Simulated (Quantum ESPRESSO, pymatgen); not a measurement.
# How much do settings move the PBE cell of PbO2 (Plattnerite)?

A determination of PbO2 (Plattnerite) (doi:10.1107/S0567740880008813, 1980; from the Crystallography Open Database) has the symmetry P4_2/mnm by its coordinates and, in the standard setting, a = 4.9578 Å, c = 3.3878 Å; the temperature isn't stated. Of 2 other database entries left by a screen for date, conditions and known doubts (one for each paper, copies merged, outliers from papers on other subjects dropped), 2 agree within 0.3 % on the edges; their volumes differ by -0.1 to 0.0 %. The database also has entries of this formula in Pnma, Fm-3m and Pbcn, which weren't examined. The calculations give a static lattice, without the thermal and zero-point expansion that the measured cell holds, so a cell somewhat smaller than measured can be the better one. Before PBE is judged against this, how far do numerical settings move its result?

Program: Quantum ESPRESSO 7.5. Level of theory: plane-wave DFT, scalar-relativistic, without spin-orbit coupling; levels PBE, program as each step says. Results are calculated unless marked as measured.

### 1. The starting structure

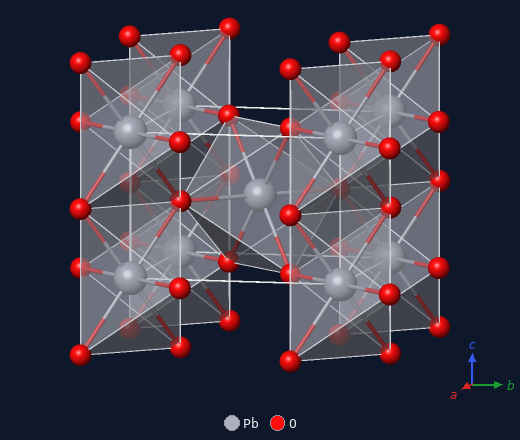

Start, viewed slightly off an axis; lead light grey, oxygen red. Some periodic images of atoms are drawn too.

Structure file:

```cif
data_structure
_symmetry_space_group_name_H-M 'P 1'
_symmetry_Int_Tables_number 1
_cell_length_a 4.9577
_cell_length_b 4.9577
_cell_length_c 3.3879
_cell_angle_alpha 90.000
_cell_angle_beta 90.000
_cell_angle_gamma 90.000
_cell_volume 83.27
loop_
_atom_site_label
_atom_site_type_symbol
_atom_site_fract_x
_atom_site_fract_y
_atom_site_fract_z
_atom_site_occupancy
Pb1 Pb 0.00000 0.00000 0.00000 1
Pb2 Pb 0.50000 0.50000 0.50000 1
O3 O 0.30720 0.30720 0.00000 1
O4 O 0.19280 0.80720 0.50000 1
O5 O 0.69280 0.69280 0.00000 1
O6 O 0.80720 0.19280 0.50000 1
```

### 2. PBE, the base run (Quantum ESPRESSO, GBRV 1.5 ultrasoft)

The work starts with PBE at the base settings of this series. The cutoff is 544 eV.

The input, pw.in:

```
&control
  calculation = 'vc-relax'
  pseudo_dir = './'
  outdir = './tmp'
  disk_io = 'none'
  tstress = .true.
  tprnfor = .true.
  forc_conv_thr = 3.89e-04
  etot_conv_thr = 1.0e-4
  nstep = 60
/
&system
  ibrav = 0
  nat = 6
  ntyp = 2
  ecutwfc = 40
  ecutrho = 240
  occupations = 'smearing'
  smearing = 'fd'
  degauss = 0.00367
/
&electrons
  conv_thr = 3.0e-08
  mixing_beta = 0.4
  electron_maxstep = 120
/
&ions
/
&cell
  press_conv_thr = 0.15
/
ATOMIC_SPECIES
  Pb 207.200 pb_pbe_v1.uspp.F.UPF
  O 15.999 o_pbe_v1.2.uspp.F.UPF
CELL_PARAMETERS angstrom
  4.95770000 0.00000000 0.00000000
  0.00000000 4.95770000 0.00000000
  0.00000000 0.00000000 3.38790000
ATOMIC_POSITIONS crystal
  Pb 0.00000000 0.00000000 0.00000000
  Pb 0.50000000 0.50000000 0.50000000
  O 0.30720000 0.30720000 0.00000000
  O 0.19280000 0.80720000 0.50000000
  O 0.69280000 0.69280000 0.00000000
  O 0.80720000 0.19280000 0.50000000
K_POINTS automatic
  6 6 8 0 0 0
```

Command:

```
OMP_NUM_THREADS=1 mpirun -n 4 pw.x -nk 4 -in pw.in > pw.x.log
```

The program printed:

```text
Program PWSCF v.7.5 starts

     This program is part of the open-source Quantum ESPRESSO suite
     for quantum simulation of materials; please cite
         "P. Giannozzi et al., J. Phys.:Condens. Matter 21 395502 (2009);
         "P. Giannozzi et al., J. Phys.:Condens. Matter 29 465901 (2017);
         "P. Giannozzi et al., J. Chem. Phys. 152 154105 (2020);
          URL
     in publications or presentations arising from this work. More details at

     Parallel version (MPI & OpenMP), running on       4 processor cores
     Number of MPI processes:                 4
     Threads/MPI process:                     1

     MPI processes distributed on     1 nodes
     14919 MiB available memory on the printing compute node when the environment starts

     Current dimensions of program PWSCF are:
     Max number of different atomic species (ntypx) = 10
     Max number of k-points (npk) =  40000
     Max angular momentum in pseudopotentials (lmaxx) =  4
     Message from routine setup:
     using ibrav=0 with symmetry is DISCOURAGED, use correct ibrav instead

     K-points division:     npool     =       4
     Subspace diagonalization in iterative solution of the eigenvalue problem:
     a serial algorithm will be used

     G-vector sticks info
     --------------------
     sticks:   dense  smooth     PW     G-vecs:    dense   smooth      PW
     Sum        1685    1109    349                35235    19125    3299

     Using Slab Decomposition

     bravais-lattice index     =            0
     lattice parameter (alat)  =       9.3687  a.u.
     unit-cell volume          =     561.9371 (a.u.)^3
     number of atoms/cell      =            6
     number of atomic types    =            2
     number of electrons       =        52.00
     number of Kohn-Sham states=           31
     kinetic-energy cutoff     =      40.0000  Ry
     charge density cutoff     =     240.0000  Ry
     scf convergence threshold =      3.0E-08
     mixing beta               =       0.4000
     number of iterations used =            8  plain     mixing
     energy convergence thresh.=      1.0E-04
     force convergence thresh. =      3.9E-04
     press convergence thresh. =      1.5E-01
     Exchange-correlation= SLA  PW   PBE  PBE
                           (   1   4   3   4   0   0   0)
     nstep                     =           60

     celldm(1)=   9.368695  celldm(2)=   0.000000  celldm(3)=   0.000000
     celldm(4)=   0.000000  celldm(5)=   0.000000  celldm(6)=   0.000000

     crystal axes: (cart. coord. in units of alat)
               a(1) = (   1.000000   0.000000   0.000000 )
               a(2) = (   0.000000   1.000000   0.000000 )
               a(3) = (   0.000000   0.000000   0.683361 )

     reciprocal axes: (cart. coord. in units 2 pi/alat)
               b(1) = (  1.000000  0.000000  0.000000 )
               b(2) = (  0.000000  1.000000  0.000000 )
               b(3) = (  0.000000  0.000000  1.463355 )

     PseudoPot. # 1 for Pb read from file:
     ./pb_pbe_v1.uspp.F.UPF
     Pseudo is Ultrasoft + core correction, Zval = 14.0
     Generated by new atomic code, or converted to UPF format
     Using radial grid of  899 points,  6 beta functions with:
                l(1) =   0
                l(2) =   0
                l(3) =   1
                l(4) =   1
                l(5) =   2
                l(6) =   2
     Q(r) pseudized with  6 coefficients,  rinner =    1.000   1.000   1.000
                                                       1.000   1.000

     PseudoPot. # 2 for O  read from file:
     ./o_pbe_v1.2.uspp.F.UPF
     Pseudo is Ultrasoft + core correction, Zval =  6.0
     Generated by new atomic code, or converted to UPF format
     Using radial grid of  737 points,  5 beta functions with:
                l(1) =   0
                l(2) =   0
                l(3) =   1
                l(4) =   1
[...]
Q(r) pseudized with  8 coefficients,  rinner =    0.900   0.900   0.900
                                                       0.900   0.900

     atomic species   valence    mass     pseudopotential
     Pb               14.00   207.20000     Pb( 1.00)
     O                 6.00    15.99900     O ( 1.00)

     16 Sym. Ops., with inversion, found ( 8 have fractional translation)

   Cartesian axes

     site n.     atom                  positions (alat units)
         1        Pb     tau(   1) = (   0.0000000   0.0000000   0.0000000  )
         2        Pb     tau(   2) = (   0.5000000   0.5000000   0.3416806  )
         3        O      tau(   3) = (   0.3072000   0.3072000   0.0000000  )
         4        O      tau(   4) = (   0.1928000   0.8072000   0.3416806  )
         5        O      tau(   5) = (   0.6928000   0.6928000   0.0000000  )
         6        O      tau(   6) = (   0.8072000   0.1928000   0.3416806  )

     number of k points=    50  Fermi-Dirac smearing, width (Ry)=  0.0037
     [... k-point list left out ...]

     Dense  grid:    35235 G-vectors     FFT dimensions: (  48,  48,  32)

     Smooth grid:    19125 G-vectors     FFT dimensions: (  40,  40,  30)

     Estimated max dynamical RAM per process >      71.98 MB

     Estimated total dynamical RAM >     262.12 MB

     Check: negative core charge=   -0.000006

[...]
b(2) = (  0.000000  0.977089  0.000000 )
               b(3) = (  0.000000  0.000000  1.442028 )

     PseudoPot. # 1 for Pb read from file:
     ./pb_pbe_v1.uspp.F.UPF
     Pseudo is Ultrasoft + core correction, Zval = 14.0
     Generated by new atomic code, or converted to UPF format
     Using radial grid of  899 points,  6 beta functions with:
[...]
Q(r) pseudized with  6 coefficients,  rinner =    1.000   1.000   1.000
                                                       1.000   1.000

     PseudoPot. # 2 for O  read from file:
     ./o_pbe_v1.2.uspp.F.UPF
     Pseudo is Ultrasoft + core correction, Zval =  6.0
     Generated by new atomic code, or converted to UPF format
     Using radial grid of  737 points,  5 beta functions with:
                l(1) =   0
                l(2) =   0
                l(3) =   1
                l(4) =   1
                l(5) =   2
     Q(r) pseudized with  8 coefficients,  rinner =    0.900   0.900   0.900
                                                       0.900   0.900

     atomic species   valence    mass     pseudopotential
     Pb               14.00   207.20000     Pb( 1.00)
     O                 6.00    15.99900     O ( 1.00)

     16 Sym. Ops., with inversion, found ( 8 have fractional translation)

   Cartesian axes

     site n.     atom                  positions (alat units)
         1        Pb     tau(   1) = (   0.0000000   0.0000000  -0.0000000  )
         2        Pb     tau(   2) = (   0.5117239   0.5117239   0.3467339  )
         3        O      tau(   3) = (   0.3151383   0.3151383   0.0000000  )
         4        O      tau(   4) = (   0.1965856   0.8268622   0.3467339  )
         5        O      tau(   5) = (   0.7083096   0.7083096   0.0000000  )
         6        O      tau(   6) = (   0.8268622   0.1965856   0.3467339  )

     number of k points=    50  Fermi-Dirac smearing, width (Ry)=  0.0037
     [... k-point list left out ...]

     Dense  grid:    37525 G-vectors     FFT dimensions: (  48,  48,  36)

     Smooth grid:    20467 G-vectors     FFT dimensions: (  40,  40,  30)

     Estimated max dynamical RAM per process >      77.14 MB

     Estimated total dynamical RAM >     281.08 MB

     Check: negative core charge=   -0.000006

     Initial potential from superposition of free atoms

     starting charge      51.9953, renormalised to      52.0000

[...]
Starting wfcs are   34 randomized atomic wfcs

[...]
per-process dynamical memory:    49.6 Mb

     Self-consistent Calculation

[...]
c_bands:  1 eigenvalues not converged
[...]
total energy              =    -457.28706555 Ry
[...]
iteration #  8     ecut=    40.00 Ry     beta= 0.40
     Davidson diagonalization with overlap
     ethr =  1.15E-08,  avg # of iterations =  2.5

[...]
total cpu time spent up to now is      165.2 secs

     total energy              =    -457.28706735 Ry
     estimated scf accuracy    <       0.00000010 Ry

     iteration #  9     ecut=    40.00 Ry     beta= 0.40
     Davidson diagonalization with overlap
     ethr =  1.86E-10,  avg # of iterations =  6.1

[...]
total cpu time spent up to now is      168.5 secs

     total energy              =    -457.28706751 Ry
     estimated scf accuracy    <       0.00000004 Ry

     iteration # 10     ecut=    40.00 Ry     beta= 0.40
     Davidson diagonalization with overlap
     ethr =  7.92E-11,  avg # of iterations =  2.1

     negative rho (up, down):  3.365E-02 0.000E+00

     total cpu time spent up to now is      170.3 secs

     total energy              =    -457.28706754 Ry
     estimated scf accuracy    <          9.6E-10 Ry

     iteration # 11     ecut=    40.00 Ry     beta= 0.40
     Davidson diagonalization with overlap
     ethr =  1.85E-12,  avg # of iterations =  8.1

     negative rho (up, down):  3.365E-02 0.000E+00

     total cpu time spent up to now is      173.7 secs

     total energy              =    -457.28706755 Ry
     estimated scf accuracy    <          3.0E-10 Ry

     iteration # 12     ecut=    40.00 Ry     beta= 0.40
     Davidson diagonalization with overlap
     ethr =  5.78E-13,  avg # of iterations =  2.7

     negative rho (up, down):  3.365E-02 0.000E+00

     total cpu time spent up to now is      175.4 secs

     End of self-consistent calculation
     [... eigenvalues left out ...]
     the Fermi energy is     7.6127 ev

!    total energy              =    -457.28706755 Ry
     estimated scf accuracy    <          7.5E-11 Ry
     smearing contrib. (-TS)   =      -0.00036508 Ry
     internal energy E=F+TS    =    -457.28670247 Ry

     The total energy is F=E-TS. E is the sum of the following terms:
     one-electron contribution =    -106.64515218 Ry
     hartree contribution      =      91.92751523 Ry
     xc contribution           =    -156.06318705 Ry
     ewald contribution        =    -286.50587847 Ry

     convergence has been achieved in  12 iterations

     negative rho (up, down):  3.365E-02 0.000E+00

     Forces acting on atoms (cartesian axes, Ry/au):

[...]
atom    2 type  1   force =     0.00000000    0.00000000    0.00000000
     atom    3 type  2   force =    -0.00000955   -0.00000955   -0.00000000
     atom    4 type  2   force =     0.00000955   -0.00000955    0.00000000
     atom    5 type  2   force =     0.00000955    0.00000955   -0.00000000
     atom    6 type  2   force =    -0.00000955    0.00000955   -0.00000000

     Total force =     0.000027     Total SCF correction =     0.000002

     Computing stress (Cartesian axis) and pressure

     negative rho (up, down):  3.365E-02 0.000E+00
          total   stress  (Ry/bohr**3)                   (kbar)     P=        1.23
   0.00000940   0.00000000   0.00000000            1.38        0.00        0.00
   0.00000000   0.00000940   0.00000000            0.00        1.38        0.00
   0.00000000   0.00000000   0.00000620            0.00        0.00        0.91

     Message from routine punch:
     Nothing written, as per user request (disk_io='none')

     [... timings left out ...]
=------------------------------------------------------------------------------=
   JOB DONE.
=------------------------------------------------------------------------------=
```

Run time: 3 min. Hardware: 4 MPI ranks of Arm Neoverse V1, shared host; peak memory 0.44 GiB.

The steps of the relaxation:

| step | energy less that of the first step (eV) | largest force (eV/Å) | volume (Å³) |
| --- | --- | --- | --- |
| 1 | 0.0000 | 0.0566 | 83.27 |
| 2 | -0.1164 | 0.0546 | 86.91 |
| 3 | -0.1252 | 0.0588 | 88.12 |
| 4 | -0.1262 | 0.0419 | 88.37 |
| 5 | -0.1272 | 0.0056 | 88.58 |
| 6 | -0.1276 | 0.0138 | 88.57 |
| 7 | -0.1276 | 0.0148 | 88.52 |
| 8 | -0.1277 | 0.0090 | 88.50 |
| 9 | -0.1277 | 0.0027 | 88.50 |
| 10 | -0.1277 | 0.0003 | 88.51 |
| 11 | -0.1313 | 0.0003 | 88.51 |

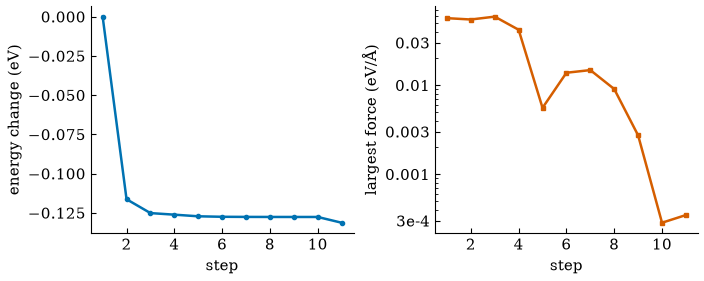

Energy and largest force along the relaxation.

```csv
"conventional cell, symmetrised",before,after,change
a (Å),4.958,5.074,+2.3 %
b (Å),4.958,5.074,+2.3 %
c (Å),3.388,3.438,+1.5 %
volume (Å³/atom),13.88,14.75,+6.3 %
```

Final coordinates:

```
CELL_PARAMETERS angstrom
5.07395 0.00000 0.00000
0.00000 5.07395 0.00000
0.00000 0.00000 3.43800
ATOMIC_POSITIONS crystal
Pb 0.00000 0.00000 0.00000
Pb 0.50000 0.50000 0.50000
O 0.30792 0.30792 0.00000
O 0.19208 0.80792 0.50000
O 0.69208 0.69208 0.00000
O 0.80792 0.19208 0.50000
```

Quantum ESPRESSO ends a cell relaxation with one calculation on a basis chosen anew, whose energy isn't comparable with those of the walk. The program keeps the symmetry of the start, so no distortion to lower symmetry was tested.

Conventional cell: a = 5.0739 Å (+2.34 %), c = 3.4380 Å (+1.48 %); volume 14.752 Å³ an atom.

PBE: volume error +6.3 %.

### 3. PBE, cutoff 735 eV

This run takes the base input with another plane-wave cutoff, for wavefunctions and density alike. Stress converges more slowly with the basis than energy does, so cells feel a low cutoff first.

Edit pw.in of step 2 so:

```diff
@@ -15,4 +15,4 @@
   ntyp = 2
-  ecutwfc = 40
-  ecutrho = 240
+  ecutwfc = 54
+  ecutrho = 324
   occupations = 'smearing'
```

The program printed:

```text
[banner, memory and clock lines left out]
Program PWSCF v.7.5 starts

          URL

     Message from routine setup:
     using ibrav=0 with symmetry is DISCOURAGED, use correct ibrav instead

     G-vector sticks info

     bravais-lattice index     =            0
     lattice parameter (alat)  =       9.3687  a.u.
     unit-cell volume          =     561.9371 (a.u.)^3
     number of atoms/cell      =            6
[...]
Computing stress (Cartesian axis) and pressure

     negative rho (up, down):  3.419E-02 0.000E+00
          total   stress  (Ry/bohr**3)                   (kbar)     P=        0.44
[...]
0.00000000   0.00000319   0.00000000            0.00        0.47        0.00
   0.00000000   0.00000000   0.00000264            0.00        0.00        0.39

     Message from routine punch:
     Nothing written, as per user request (disk_io='none')

     [... timings left out ...]
[key lines of the parts left out:]
!    total energy              =    -457.28982844 Ry
the Fermi energy is     7.6185 ev
convergence has been achieved in  12 iterations
```

It took 4.5 min on 4 MPI ranks; peak memory 0.6 GiB.

Conventional cell: a = 5.0736 Å (+2.34 %), c = 3.4369 Å (+1.45 %); volume 14.745 Å³ an atom.

PBE, cutoff 735 eV: volume error +6.2 %, against +6.3 % for PBE; the edges move by 0.03 % at most.

### 4. PBE, k-mesh 4×4×6

This run takes the base input with another k-mesh, to see whether the cell has converged in Brillouin-zone sampling.

Edit pw.in of step 3 so:

```diff
@@ -15,4 +15,4 @@
   ntyp = 2
-  ecutwfc = 54
-  ecutrho = 324
+  ecutwfc = 40
+  ecutrho = 240
   occupations = 'smearing'
@@ -46,2 +46,2 @@
 K_POINTS automatic
-  6 6 8 0 0 0
+  4 4 6 0 0 0
```

The program printed:

```text
[banner, memory and clock lines left out]
Program PWSCF v.7.5 starts

          URL

     Message from routine setup:
     using ibrav=0 with symmetry is DISCOURAGED, use correct ibrav instead

     G-vector sticks info

     bravais-lattice index     =            0
     lattice parameter (alat)  =       9.3687  a.u.
     unit-cell volume          =     561.9371 (a.u.)^3
     number of atoms/cell      =            6
[...]
Computing stress (Cartesian axis) and pressure

     negative rho (up, down):  3.367E-02 0.000E+00
          total   stress  (Ry/bohr**3)                   (kbar)     P=        1.20
[...]
0.00000000   0.00000905   0.00000000            0.00        1.33        0.00
   0.00000000   0.00000000   0.00000640            0.00        0.00        0.94

     Message from routine punch:
     Nothing written, as per user request (disk_io='none')

     [... timings left out ...]
[key lines of the parts left out:]
!    total energy              =    -457.28742928 Ry
the Fermi energy is     7.6523 ev
convergence has been achieved in  10 iterations
```

It took 86 s on 4 MPI ranks; peak memory 0.41 GiB.

Conventional cell: a = 5.0716 Å (+2.30 %), c = 3.4380 Å (+1.48 %); volume 14.739 Å³ an atom.

PBE, k-mesh 4×4×6: volume error +6.2 %, against +6.3 % for PBE; the edges move by 0.05 % at most.

(Part 1 of 2 ends here.)

[Logs are printed without paths, hosts, clocks, repeated set-up lines and the standing remarks that a program may print on its own settings, such as how far it seeks lower states.]

[Hosts, paths, dates, database ids (printed as entryN), source tags and the programs' standing remarks are cut or masked in the printed files.]

[Quantum ESPRESSO's closing line is left out.]
